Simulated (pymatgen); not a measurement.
# MnAu₄ seen with X-rays and with neutrons

MnAu₄ (space group I4/m, No. 87), a = 6.531 Å and c = 4.002 Å (computed by DFT). The two patterns below are simulations from the same structure, for Cu Kα₁ radiation (1.5406 Å) and neutrons of 1.909 Å (without magnetic scattering). The axis d doesn’t depend on the wavelength, so lines of the same planes stand at the same place.

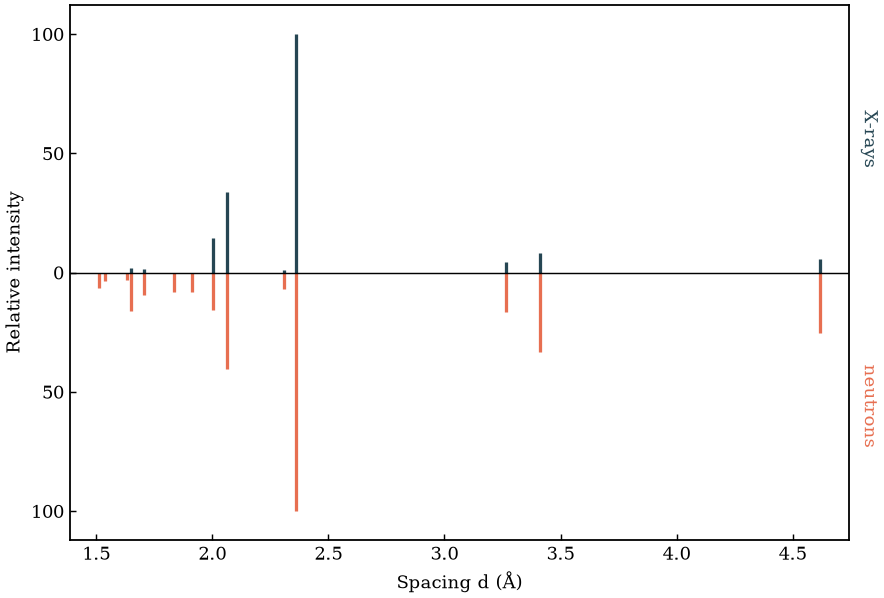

(121), at d = 2.359 Å, is the strongest line with both in the range shown. (101) goes from 8 % with X-rays to 33 % with neutrons. X-rays scatter from electrons, so Au with 79 of them outweighs Mn with 25, and the atoms' scattering falls off towards small d. Neutrons scatter from nuclei, without such a fall-off, and with scattering lengths that have nothing to do with the number of electrons: 7.6 fm for Au and −3.7 fm for Mn. The negative sign of Mn means a phase opposite to that of the other nuclei. The X-ray pattern was computed with B factors of 0.8 to 1.2 Å², the neutron pattern with B factors of 0.7 to 1.1 Å². Both patterns are scaled to their strongest line in the range shown; lines under about 2 % are missing.

Run times and hardware (pymatgen, MnAu4), all on 1 thread of Arm Neoverse V2, shared host:

| run | wall time |
| --- | --- |
| X-ray powder pattern | 1.5 s |
| neutron powder pattern | 1.3 s |
